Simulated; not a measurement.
# Single-point calculation of CH₃IN₂

The run: single-point calculation of CH₃IN₂, SMILES N#N.CI. Method and program: RKS wB97X-V/def2-TZVPPD.

The geometry is a complex of two molecules. The geometry comes from this level: PBE0-D4/def2-TZVP.

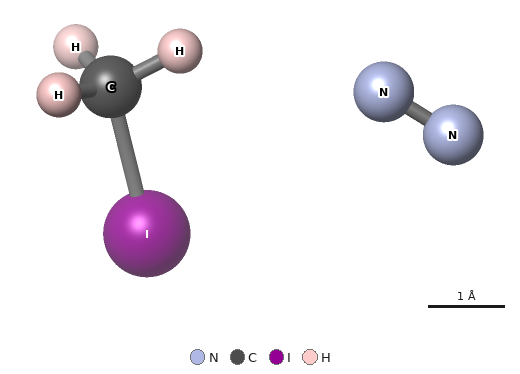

Figure 1. The structure as given in the input (ball-and-stick view, seen at a tilt).

### Input
```yaml
crystal:
  periodic: [false, false, false]
  atoms:
    - {symbol: N, position_ang: [0.233417, -0.226870, -2.459209]}
    - {symbol: N, position_ang: [0.960306, -0.100502, -3.260603]}
    - {symbol: C, position_ang: [-0.459264, 0.004339, 1.150428]}
    - {symbol: I, position_ang: [1.591358, 0.572684, 1.089383]}
    - {symbol: H, position_ang: [-0.540226, -0.866199, 1.793868]}
    - {symbol: H, position_ang: [-1.020920, 0.842144, 1.551725]}
    - {symbol: H, position_ang: [-0.764672, -0.225396, 0.134410]}
basis:
  gaussian: {orbitals: "def2-TZVPPD.json"}
hamiltonian: {xc: {name: wB97X-V}}
```

Machine: 4 threads of AMD EPYC, 63 GiB of memory available, shared host.

Run as:
```bash
dft run in.yaml --threads 4 --pin off --events-out ev --progress --plain --max-ram 9574MiB
```

### Log
```
Functional definition: wB97X-V
  name "wB97X-V"
  cite "Mardirossian & Head-Gordon, Phys. Chem. Chem. Phys. 16, 9904 (2014) doi:10.1039/C3CP54374A"
  cite "Becke, J. Chem. Phys. 107, 8554 (1997) doi:10.1063/1.475007"
  cite "Vydrov & Van Voorhis, J. Chem. Phys. 133, 244103 (2010) doi:10.1063/1.3521275"
  parameter omega = 0.3/bohr
  parameter cx = 0.167
  parameter cx1 = 0.603
  parameter cx2 = 1.194
  parameter css0 = 0.556
  parameter css1 = -0.257
  parameter cos0 = 1.219
  parameter cos1 = -1.850
  parameter b = 6.0
  parameter c = 0.01
  exchange = spin_sum(e_x_unif_sr(omega)*poly(b97_u_x, 1 - cx, cx1, cx2)) + cx*exact_x_sr(omega) + exact_x_lr(omega)
  correlation = spin_sum(e_c_pw_same_spin*poly(b97_u_same, css0, css1))
      + integral(e_c_pw_opposite_spin*poly(b97_u_opposite, cos0, cos1)) + vv10(b, c)
1152 factors; their error is unknown
316 factors; integrals over basis functions are off by at most 3.8e-5 eV
mean field evaluation 1: about -12165.9359 eV, gradient 2.7e1 eV
mean field evaluation 2: about -12166.7611 eV, gradient 1.8e1 eV
mean field evaluation 4: about -12167.4526 eV, gradient 1.0e0 eV
mean field evaluation 8: about -12167.6085 eV, gradient 6.5e-1 eV
mean field evaluation 16: about -12167.6089 eV, gradient 3.3e-5 eV
mean field -12167.60893244 eV, -447.1513807656 hartree, gradient 3.3e-5 eV, S^2 0.000000; 0 other end points of the search recorded, 0 dependent functions left out
reference -12167.60893019 eV, -447.1513806830 hartree; 24, 24 occupied and 197, 197 virtual orbitals, 1152 factors
Total energy: -12167.60893019 eV, -447.1513806830 hartree
```

### Summary

- outcome: converged
- total energy: −12167.6089 eV
- SCF solution under orbital rotations: stable
- wall time: 8 s (CPU time 29 s)
- peak memory: 0.52 GiB
